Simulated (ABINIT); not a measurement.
# BAs: electron bands

BAs, hexagonal, space group P6₃mc (No. 186); a = 3.391 Å and c = 5.610 Å. These bands were computed with LDA in ABINIT (a plane-wave cutoff of 1197 eV). Dots are the computed points. Zero is the top of the valence band.

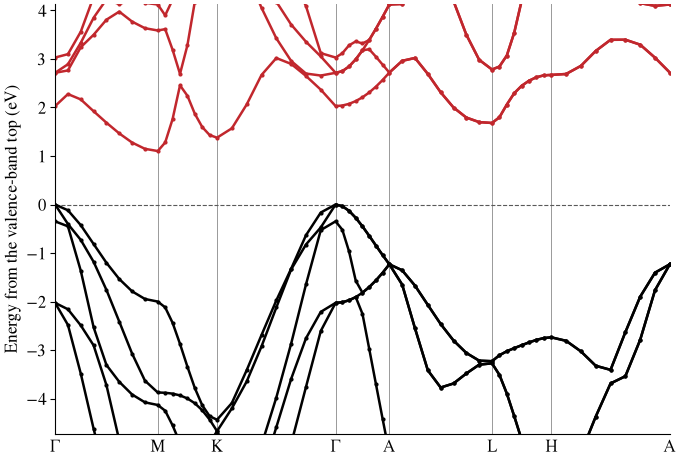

On the lines shown, the highest filled state is at Γ, the lowest empty one at M. That makes an indirect gap of 1.10 eV. Vertical transitions start at 2.03 eV, at Γ. Gaps from LDA tend to fall short of measured ones, often by a third or more. The run leaves out spin–orbit coupling, which splits some of these bands by up to a few tenths of an eV. BAs normally takes another structure (F4̄3m).

Measured cost of this study's runs, whether or not they are used above (ABINIT, LDA, BAs, 4 atoms, cutoff 44 Ha), all on 4 MPI ranks of Arm Neoverse V2, shared host:

| run | k-mesh | wall time |
| --- | --- | --- |
| SCF | 6×6×4 | 34 s |
| bands | – | 52 s |

Each time is that of one step. Some steps read the files of earlier runs, which need not all be listed here.
